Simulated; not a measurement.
# Fe₂Si: which moments are parallel?

Fe₂Si, tetragonal, space group I4/mmm (No. 139). Collinear spins, PBEsol. Red arrows stand for moments up, blue ones for moments down; the arrows' direction in space is only a way to draw them. Other atoms are drawn small. Thin lines mark a cell that repeats in the calculation.

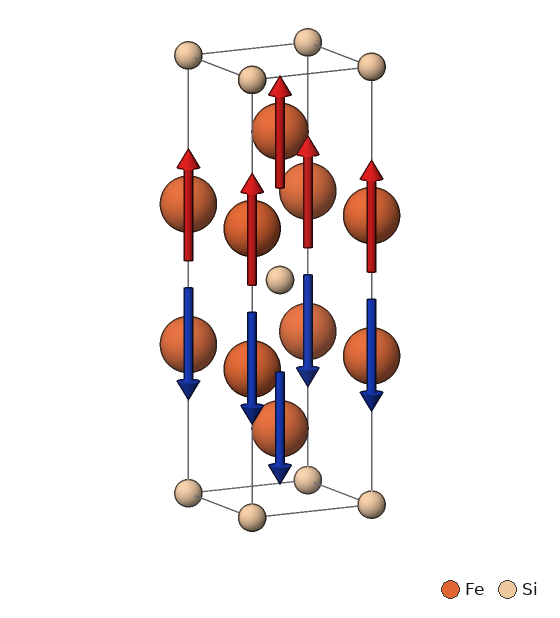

The Fe atoms carry 1.32 μB each, as the program attributes them to the atoms. Counted once each, as many moments point up as down, so the order is antiferromagnetic; the picture shows some atoms more than once. Seen from any one Fe atom, all four Fe at 2.49 Å are parallel; all four Fe at 2.69 Å are parallel; the one Fe at 2.86 Å is antiparallel. Whether this order is the lowest in energy takes runs of other orders to tell.

Measured cost: 61 s on 2 threads of Arm Neoverse V2, shared host (SCF, PBEsol, spin-polarised, Fe2Si, 6 atoms, k-mesh 10×20×20, cutoff 420 eV).
